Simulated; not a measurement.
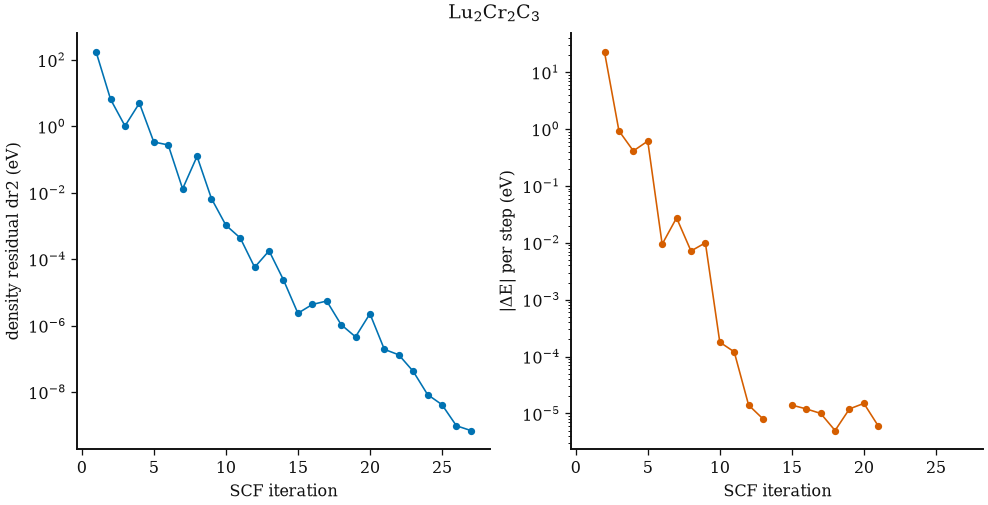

The plot shows the SCF iterations of a calculation: density residual dr2, step-to-step change of the Harris–Foulkes energy. Energy differences below 3 × 10⁻⁶ eV aren't drawn. dr2 is the charge part; the magnetisation has a residual of its own.

Lu2Cr2C3 (7 atoms in the cell), run with an electronic-structure code.

```
crystal:
  lattice:
    - [5.2304287031, -1.6351384832, -0.015696773]
    - [5.2304287031, 1.6351384832, -0.015696773]
    - [-1.5421778098, 0.0, 5.2197370747]
  atoms:
    - { symbol: C, position: [0.2781403571, 0.2781403571, 0.2372243291] }
    - { symbol: C, position: [0.7218596429, 0.7218596429, 0.7627756709] }
    - { symbol: C, position: [0.0, 0.0, 0.0] }
    - { symbol: Cr, position: [0.8458296142, 0.8458296142, 0.115679329], spin: 0.19 }
    - { symbol: Cr, position: [0.1541703858, 0.1541703858, 0.884320671], spin: 0.19 }
    - { symbol: Lu, position: [0.6095121416, 0.6095121416, 0.3176749318] }
    - { symbol: Lu, position: [0.3904878584, 0.3904878584, 0.6823250682] }
basis:
  ecutwfc: 420
kpoints:
  mp_grid: { grid: [10, 10, 6] }
hamiltonian:
  xc: pbe
scf:
  occupations: { method: gaussian, width: 0.05 }
  lower_state_search: "off"
  n_extra_bands: 8
output:
  forces: true
  eigenvalues: true
  stress: true
magnetization:
  spin_polarized: true
```

Run as:
```bash
dft run input.yaml --threads 8 --pin off --max-ram 14336MiB --backend cpu --events-out ev --progress --plain --runs-dir out
```

How did this run end?

Answer. Converged, in 27 iterations. The residual falls unevenly and jumps up by a factor of two or more 4 times on the way down. The program keeps the magnetisation out of the quasi-Newton mixer until iteration 11 and then restarts the mixer with it. The program put off closing at iteration 23, as the moment had not settled.

Read the residual at the first and at the last step drawn.

Answer. It starts near 200 and ends near 7 × 10⁻¹⁰ eV.

Timing: the run behind this (7 atoms in its input) took 55 s (wall time) on 8 threads of Arm Neoverse V1, with a peak memory of 1.4 GiB. The host was shared, and the program was a development build.
